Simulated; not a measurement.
# ε₂ of MgIn₂O₄: r²SCAN, LDA and PBEsol compared

MgIn₂O₄, cubic, space group Fd3̄m (No. 227); a = 9.060 Å. The same cell was run with r²SCAN, LDA and PBEsol on 4 × 4 × 4 k-points, for independent particles. The plot shows ε₂.

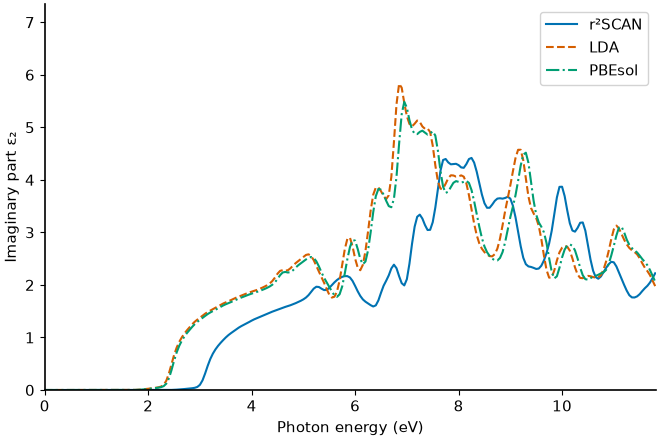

```
functional  smallest vertical gap (eV)    ε∞
    r²SCAN                        2.38  3.83
       LDA                        1.69  4.46
    PBEsol                        1.73  4.41
```

r²SCAN opens the widest vertical gap, 2.38 eV, 0.69 eV more than LDA, and has the lowest ε∞. Small bumps can be left over from the k-mesh. Excitons are missing, so measured absorption is stronger near its onset. Local fields are left out. All of these functionals as a rule give too small a gap. Spin–orbit coupling, sizeable for In, isn't included.

Unless a measurement is named, the values are calculated.

Wall times of the underlying runs (SCF and optical response, MgIn2O4, 14 atoms, k-mesh 4×4×4, dense mesh 4×4×4), all on 8 threads of Intel Xeon 6975P-C (Granite Rapids), shared host:

| level | cutoff | wall time |
| --- | --- | --- |
| PBEsol | 420 eV | 16 s |
| r2SCAN | 500 eV | 24 s |
| LDA | 420 eV | 16 s |
